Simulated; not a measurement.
# Single-point calculation, with input and output: C$_{3}$H$_{12}$N$_{2}$Si (charge +1)

C$_{3}$H$_{12}$N$_{2}$Si, charge +1, multiplicity 2, computed with UKS revPBE/def2-TZVPD.

Some settings of this run were made unusual or wrong on purpose. The geometry comes from this level: PBE0-D4/def2-TZVP. Figures and captions count atoms from 1; the log counts them from 0 in places.

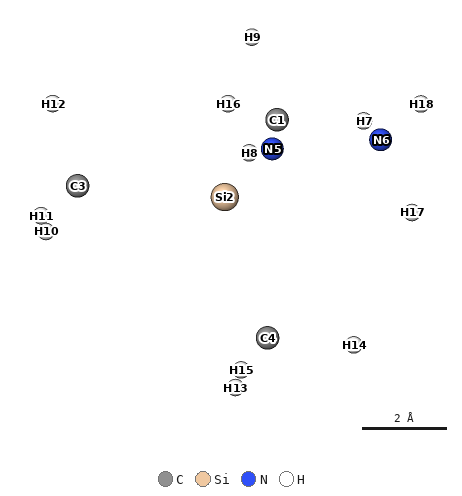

The structure (ball-and-stick view, seen at a tilt; atoms are numbered from 1 in the order of the input). Sticks are drawn by distance; a stretched bond gets none, so the picture shows separate pieces.

The input:
```yaml
crystal:
  periodic: [false, false, false]
  atoms:
    - {symbol: C, position_ang: [-1.610036, -3.089330, 0.003719]}
    - {symbol: Si, position_ang: [0.427538, -0.188686, -0.115510]}
    - {symbol: C, position_ang: [3.841227, -1.068582, 0.096222]}
    - {symbol: C, position_ang: [-0.283392, 1.517991, -3.132280]}
    - {symbol: N, position_ang: [-0.153904, 1.796751, 2.411132]}
    - {symbol: N, position_ang: [-2.547619, 2.810948, 2.991394]}
    - {symbol: H, position_ang: [-3.620323, -2.605194, 0.012513]}
    - {symbol: H, position_ang: [-1.284507, -4.294924, -1.643562]}
    - {symbol: H, position_ang: [-1.221390, -4.205654, 1.697798]}
    - {symbol: H, position_ang: [5.049904, 0.603113, 0.000839]}
    - {symbol: H, position_ang: [4.369557, -2.319398, -1.460719]}
    - {symbol: H, position_ang: [4.253957, -2.062644, 1.859793]}
    - {symbol: H, position_ang: [0.931254, 3.173731, -3.350018]}
    - {symbol: H, position_ang: [-2.247729, 2.160077, -3.184683]}
    - {symbol: H, position_ang: [0.001473, 0.288737, -4.768858]}
    - {symbol: H, position_ang: [1.013615, 1.901492, 3.907516]}
    - {symbol: H, position_ang: [-3.024675, 4.134258, 1.693712]}
    - {symbol: H, position_ang: [-3.894949, 1.447351, 2.981012]}
basis:
  gaussian: {orbitals: def2-TZVPD}
total_charge: 1
magnetization: {spin_polarized: true, initial_magnetization: 1}
hamiltonian: {xc: {name: revPBE}}
output: {forces: true}
```

Run on 4 threads of AMD EPYC, 15 GiB of memory available, shared host.

Launch command:
```bash
dft run in.yaml --threads 4 --pin off --events-out ev --progress --plain --max-ram 11315MiB
```

What the program printed:
```
Functional definition: revPBE
  name "revPBE"
  cite "Zhang & Yang, Phys. Rev. Lett. 80, 890 (1998) doi:10.1103/PhysRevLett.80.890"
  cite "Perdew, Burke & Ernzerhof, Phys. Rev. Lett. 77, 3865 (1996) doi:10.1103/PhysRevLett.77.3865"
  parameter kappa = 1.245
  parameter beta = 0.06672455060314922
  exchange = pbe_x(kappa = kappa, mu = beta*pi^2/3)
  correlation = pbe_c(beta = beta)
1767 factors; their error is unknown
mean field evaluation 1: about -13984.9969 eV, gradient 1.3e2 eV
mean field evaluation 2: about -13196.8124 eV, gradient 1.3e2 eV
mean field evaluation 4: about -12430.2905 eV, gradient 3.1e2 eV
mean field evaluation 8: about -14096.6397 eV, gradient 1.2e1 eV
mean field evaluation 16: about -14101.4026 eV, gradient 1.1e-1 eV
mean field evaluation 32: about -14101.4038 eV, gradient 1.3e-6 eV
mean field evaluation 64: about -14101.4126 eV, gradient 9.7e-3 eV
mean field evaluation 96: about -14095.5517 eV, gradient 1.2e1 eV
mean field evaluation 128: about -14097.7148 eV, gradient 1.4e1 eV
mean field evaluation 160: about -14101.4045 eV, gradient 1.3e-1 eV
mean field evaluation 192: about -14101.1912 eV, gradient 3.5e-1 eV
mean field -14101.41258389 eV, -518.2173541772 hartree, gradient 1.9e-6 eV, S^2 4.275111; 12 other end points of the search recorded, 0 dependent functions left out
the calculation of the forces begins
reference -14101.41271147 eV, -518.2173588657 hartree; 29, 28 occupied and 307, 308 virtual orbitals, 1767 factors
Total energy: -14101.41271147 eV, -518.2173588657 hartree
Atom 0 at    -1.610036    -3.089330     0.003719 Å, force    -1.751162    -2.334641     0.088809 eV/Å
Atom 1 at     0.427538    -0.188686    -0.115510 Å, force     0.224650     0.093227    -0.191961 eV/Å
Atom 2 at     3.841227    -1.068582     0.096222 Å, force     2.318371    -0.719236     0.239424 eV/Å
Atom 3 at    -0.283392     1.517991    -3.132280 Å, force    -0.669974     1.181018    -2.056983 eV/Å
Atom 4 at    -0.153904     1.796751     2.411132 Å, force     1.260318    -0.022945     1.678756 eV/Å
Atom 5 at    -2.547619     2.810948     2.991394 Å, force    -1.640539    -0.166573    -1.529619 eV/Å
Atom 6 at    -3.620323    -2.605194     0.012513 Å, force     2.785380    -0.589538    -0.011270 eV/Å
Atom 7 at    -1.284507    -4.294924    -1.643562 Å, force    -0.367037     1.680433     2.166029 eV/Å
Atom 8 at    -1.221390    -4.205654     1.697798 Å, force    -0.462306     1.560118    -2.242357 eV/Å
Atom 9 at     5.049904     0.603113     0.000839 Å, force    -1.601857    -2.119763     0.149238 eV/Å
Atom 10 at     4.369557    -2.319398    -1.460719 Å, force    -0.749124     1.613997     2.027782 eV/Å
Atom 11 at     4.253957    -2.062644     1.859793 Å, force    -0.576596     1.377408    -2.433164 eV/Å
Atom 12 at     0.931254     3.173731    -3.350018 Å, force    -1.558466    -2.129301     0.343935 eV/Å
Atom 13 at    -2.247729     2.160077    -3.184683 Å, force     2.706113    -0.884382     0.082846 eV/Å
Atom 14 at     0.001473     0.288737    -4.768858 Å, force    -0.375076     1.543332     2.163883 eV/Å
Atom 15 at     1.013615     1.901492     3.907516 Å, force    -1.598936    -0.097252    -1.952077 eV/Å
Atom 16 at    -3.024675     4.134258     1.693712 Å, force     0.482086    -1.708998     1.566312 eV/Å
Atom 17 at    -3.894949     1.447351     2.981012 Å, force     1.574156     1.723098    -0.089584 eV/Å
Dipole moment:     0.164740    -0.491975    -0.302180 e Å
```

Outcome:

- outcome: converged
- total energy: −14101.4127 eV
- ⟨S²⟩: 4.275
- SCF solution under orbital rotations: stable
- largest force (length of the vector): 2.920 eV/Å
- wall time: 57 s (CPU time 3.6 min)
- peak memory: 1.4 GiB

What went wrong:

A setting was made wrong on purpose: the coordinates are scaled as if typed in the wrong unit. The program still converged, but the numbers can't be taken as results for the intended system. ⟨S²⟩ is 4.28 against 0.75 for a pure state: the solution is spin-contaminated.
